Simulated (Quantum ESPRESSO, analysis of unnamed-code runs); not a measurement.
# AlP (F-43m):H_P (+1), modes by finite differences (Quantum ESPRESSO), part 2 of 2

Aim: the highest vibrational modes at H_P in AlP (F-43m), charge +1, from forces under small displacements. Model: a cell of 54 host atoms with 1 P taken out and 1 H put in.

Quantum ESPRESSO 7.5; Quantum ESPRESSO plane-wave DFT, LDA, GBRV 1.5 LDA potentials; relaxation and finite-displacement force constants of a defect supercell.

So far: The starting structure; Relaxation.

## 3. Displaced atoms

Level of this step: Quantum ESPRESSO plane-wave DFT, LDA, GBRV 1.5 LDA potentials; single point of a defect supercell with one atom displaced (Quantum ESPRESSO).

Forces at +u and −u give one row of force constants by a central difference; the threshold is tighter, since small differences of forces are read.

8 atoms, the light atom and those nearest to it (H28, Al29, P32, Al33, P34, P44, Al45 and P46) are moved by ±0.015 Å along x, y and z, one at a time: 48 runs. The first:

pw.in

```
&CONTROL
  calculation = 'scf'
  prefix = 'pwscf'
  outdir = './tmp'
  pseudo_dir = './pseudo'
  tprnfor = .true.
  disk_io = 'low'
/
&SYSTEM
  ibrav = 0
  nat = 54
  ntyp = 3
  ecutwfc = 45
  ecutrho = 360
  nbnd = 114
  occupations = 'smearing'
  smearing = 'fd'
  degauss = 0.00073499
  nspin = 2
  starting_magnetization(1) = 0.1667
  starting_magnetization(2) = 0.1
  starting_magnetization(3) = 0.5
  tot_magnetization = 1
  tot_charge = 1
  nosym = .true.
/
&ELECTRONS
  conv_thr = 1d-09
  electron_maxstep = 100
  mixing_beta = 0.3
  startingpot = 'file'
  startingwfc = 'file'
/
ATOMIC_SPECIES
Al    26.9815 al_lda_v1.uspp.F.UPF
P     30.9738 p_lda_v1.5.uspp.F.UPF
H      1.0080 h_lda_v1.4.uspp.F.UPF
CELL_PARAMETERS angstrom
   0.0000000000    8.1492008481    8.1492008481
   8.1492008481    0.0000000000    8.1492008481
   8.1492008481    8.1492008481    0.0000000000
ATOMIC_POSITIONS crystal
Al    -0.0009103832   -0.0015569730    0.0019575458
P      0.0823236841    0.0816344864    0.0855870787
[... 13 atom lines left out ...]
P      0.0946514159    0.7415158459    0.4151226217
[... 10 atom lines left out ...]
Al     0.3007276864    0.3000786675    0.3036731195
H      0.4629361092    0.4637186979    0.3703090478
Al     0.3175172790    0.3169192703    0.7118749446
[... 3 atom lines left out ...]
Al     0.3472708190    0.6635218619    0.3282652432
[... 11 atom lines left out ...]
Al     0.6641840951    0.3465830384    0.3282099831
[... 8 atom lines left out ...]
P      0.7537808902    0.7530604556    0.7441426970
K_POINTS gamma
```

Started as:

```bash
$ OMP_NUM_THREADS=1 mpirun -n 4 pw.x -in pw.in > pw.out
```

Log:

```text
[shortened: banners, details of potentials and solvers, and blank lines are left out]
[banner, memory and clock lines left out]
     gamma-point specific algorithms are used
     bravais-lattice index     =            0
     lattice parameter (alat)  =      21.7785  a.u.
     unit-cell volume          =    7304.1833 (a.u.)^3
     number of atoms/cell      =           54
     number of atomic types    =            3
     number of electrons       =       211.00 (up: 106.00, down: 105.00)
     number of Kohn-Sham states=          114
     kinetic-energy cutoff     =      45.0000  Ry
     charge density cutoff     =     360.0000  Ry
     scf convergence threshold =      1.0E-09
     mixing beta               =       0.3000
     number of iterations used =            8  plain     mixing
     Exchange-correlation=  SLA  PZ   NOGX NOGC
                           (   1   1   0   0   0   0   0)
     crystal axes: (cart. coord. in units of alat)
[...]
total energy              =    -586.92375768 Ry
     estimated scf accuracy    <       0.00055971 Ry
     total magnetization       =     1.00 Bohr mag/cell
[...]
iteration # 11     ecut=    45.00 Ry     beta= 0.30
[...]
k = 0.0000 0.0000 0.0000 ( 18655 PWs)   bands (ev):
    -6.7259  -5.7189  -5.6822  -5.6595  -5.6352  -5.6010  -5.5967  -5.5711
[...]
k = 0.0000 0.0000 0.0000 ( 18655 PWs)   bands (ev):
    -6.7117  -5.6999  -5.6663  -5.6440  -5.6191  -5.5927  -5.5914  -5.5586
[...]
the spin up/dw Fermi energies are     6.3657    5.5540 ev
!    total energy              =    -586.92377536 Ry
     estimated scf accuracy    <          2.7E-10 Ry
[...]
total magnetization       =     1.00 Bohr mag/cell
     absolute magnetization    =     1.05 Bohr mag/cell
     convergence has been achieved in  11 iterations
     Forces acting on atoms (cartesian axes, Ry/au):
     atom    1 type  1   force =    -0.00011292   -0.00009269    0.00004623
[...]
Total force =     0.002102     Total SCF correction =     0.000035
```

Force on H28 when it is itself moved (eV/Å):

| move | Fx | Fy | Fz |
| --- | --- | --- | --- |
| −x | 0.0315 | -0.0035 | 0.0032 |
| +x | -0.0190 | 0.0047 | 0.0002 |
| −y | 0.0022 | 0.0259 | 0.0036 |
| +y | 0.0104 | -0.0248 | -0.0001 |
| −z | 0.0078 | 0.0024 | 0.0277 |
| +z | 0.0048 | -0.0013 | -0.0235 |

## 4. The modes

The force constants among the moved atoms are symmetrised, corrected on the diagonal by the sum over all atoms, weighted by the masses and diagonalised.

Frequencies (cm⁻¹): 164, 168, 181, 188, 192, 254, 285, 290, 302, 308, 315, 324, 331, 332, 341, 375, 384, 390, 395, 439, 440, 610, 700, 732.

The highest, neighbours within 1.3 cm⁻¹ together:

| mode (cm⁻¹) | modes | mostly on | share |
| --- | --- | --- | --- |
| 732 | 1 | H28 | 0.98 |
| 700 | 1 | H28 | 0.97 |
| 610 | 1 | H28 | 0.96 |
| 439 | 2 | 2 Al atoms | 0.56 |
| 395 | 1 | 4 P atoms | 0.55 |
| 390 | 1 | 3 Al atoms | 0.57 |
| 384 | 1 | Al29 | 0.99 |
| 375 | 1 | Al29 | 0.85 |

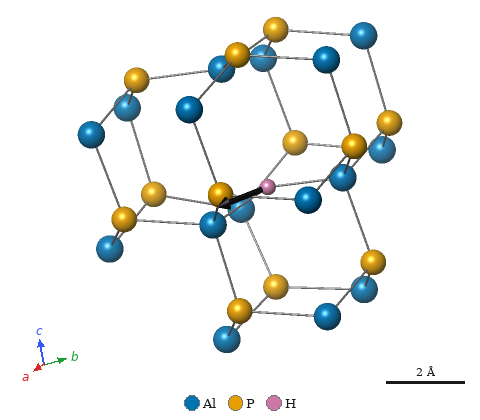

Displacements in the mode at 732 cm⁻¹; arrows are exaggerated.

With one mass changed (modes that lie mostly on that atom and can be followed):

| atom | new mass (u) | mode (cm⁻¹) | with the new mass (cm⁻¹) | old over new |
| --- | --- | --- | --- | --- |
| H28 | 2.014 | 732 | 523 | 1.398 |
| H28 | 2.014 | 700 | 504 | 1.389 |

## 5. Outcome

| Quantity | Value |
| --- | --- |
| atoms displaced | 8 |
| highest modes | 732, 700, 610, 439 (2 modes) cm⁻¹ |
| highest mode lies on | H28, share 0.98 |

What this shows: The highest mode lies at 732 cm⁻¹, with a share of 0.98 on H28. In the relaxed cell the nearest neighbours of H28 are Al45 at 1.95 Å, Al33 at 1.95 Å and Al29 at 3.29 Å. A mass of 2.01 u on H28 moves the 732 cm⁻¹ mode to 523 cm⁻¹, a ratio of 1.398 against 1.414 for the atom alone on a fixed wall. The host's spectrum isn't part of this session; modes inside it are discrete here only because the other atoms are held. Limits: harmonic modes at zero temperature, one cell at the zone centre, and LDA's own bond lengths, which move frequencies by a few per cent; hydrogen in a bridge or a short hydrogen bond is strongly anharmonic, and modes on the outer displaced atoms depend on the cut.

[Logs are printed without paths, hosts, clocks, repeated set-up lines and the standing remarks that a program may print on its own settings, such as how far it seeks lower states.]

[Hosts, paths, dates, database ids (printed as entryN), source tags and the programs' standing remarks are cut or masked in the printed files.]
